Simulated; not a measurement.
# Li4NbO5: the cost of one run

Computed with an electronic-structure code (DFT LDA, scalar-relativistic, plane waves, PAW, unless a step's input says otherwise).

### 1 The starting structure

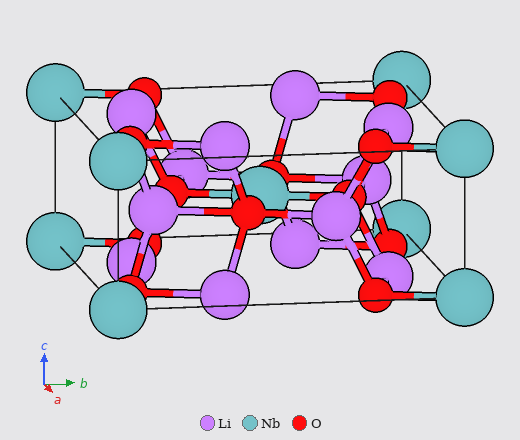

The starting structure, seen slightly off an axis (lithium purple, niobium teal, oxygen red). Atoms on the faces are drawn again on the opposite ones. The cell drawn here is the conventional one.

Structure file:

```
Li Nb O
1.0
    -3.86644    3.86644    1.66674
     3.86644   -3.86644    1.66674
     3.86644    3.86644   -1.66674
Li Nb O
4 1 4
Direct
  0.33637 0.15880 0.49517
  0.84120 0.33637 0.17756
  0.15880 0.66363 0.82244
  0.66363 0.84120 0.50483
  0.00000 0.00000 0.00000
  0.75729 0.07819 0.83548
  0.92181 0.75729 0.67910
  0.07819 0.24271 0.32090
  0.24271 0.92181 0.16452
```

The structure comes from the Materials Project (structure only).

### 6 Setting up the map

Atoms count from 1 in the order of the input.

A guest moved over a lattice plane through the rigid host; the plane is (0 −1 0) of the conventional cell, half-way across the widest gap between atomic layers, origin above Nb5.

First coordinate, place of O10 along a1: 10 values from 0.0 to 0.9, periodic. Second coordinate, place of O10 along a2: 10 values from 0.0 to 0.9, periodic.

Nothing else is relaxed (host rigid, guest held in the plane). Points are written as (first, second).

The two vectors of the plane (Å): (0.000, 0.000, -3.202); (-7.519, 0.000, 0.000).

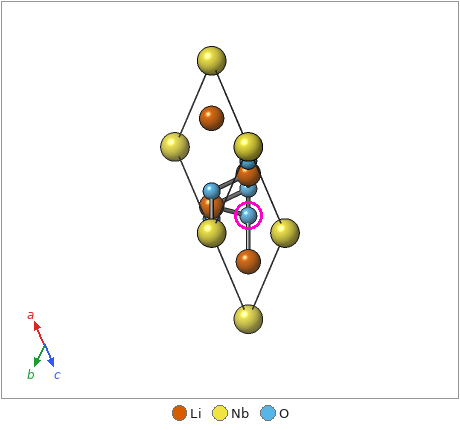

The geometry at (0/10, 6/10) of the map's two axes. Rings mark the moved atoms.

(The set-up runs are not shown.)

### 7 Point (0/10, 6/10) of the map's two axes

input.yaml reads:

```yaml
crystal:
  lattice:
    - [-3.7593158262, 3.7593158262, 1.6009765348]
    - [3.7593158262, -3.7593158262, 1.6009765348]
    - [3.7593158262, 3.7593158262, -1.6009765348]
  atoms:
    - { symbol: Li, position: [0.3339525669, 0.1561226309, 0.4900751977] }
    - { symbol: Li, position: [0.8438773691, 0.3339525669, 0.177829936] }
    - { symbol: Li, position: [0.1561226309, 0.6660474331, 0.822170064] }
    - { symbol: Li, position: [0.6660474331, 0.8438773691, 0.5099248023] }
    - { symbol: Nb, position: [0.0, 0.0, 0.0] }
    - { symbol: O, position: [0.7573181652, 0.0809602083, 0.8382783735] }
    - { symbol: O, position: [0.9190397917, 0.7573181652, 0.6763579569] }
    - { symbol: O, position: [0.0809602083, 0.2426818348, 0.3236420431] }
    - { symbol: O, position: [0.2426818348, 0.9190397917, 0.1617216265] }
    - { symbol: O, position: [0.0405203935, -0.6, -0.5594796065] }
total_charge: -2
basis:
  ecutwfc: 420
kpoints:
  mp_grid: { grid: [8, 8, 8] }
hamiltonian:
  xc: lda
  pseudopotentials: { kind: paw, paw: { folder: soft_1 } }
scf:
  occupations: { method: gaussian, width: 0.05 }
output:
  forces: true
  stress: true
  eigenvalues: true
  write_density: true
  write_potential: true
  elf: true
  volumetric_format: npy
```

Started as:

```bash
$ dft run input.yaml --threads 4 --pin off --max-ram 8192MiB --backend cpu --events-out ev --progress --plain --runs-dir out
```

What time and memory should one allow on 4 threads of Arm Neoverse V1, shared host?

About 23 s, with a peak of 0.66 GiB.
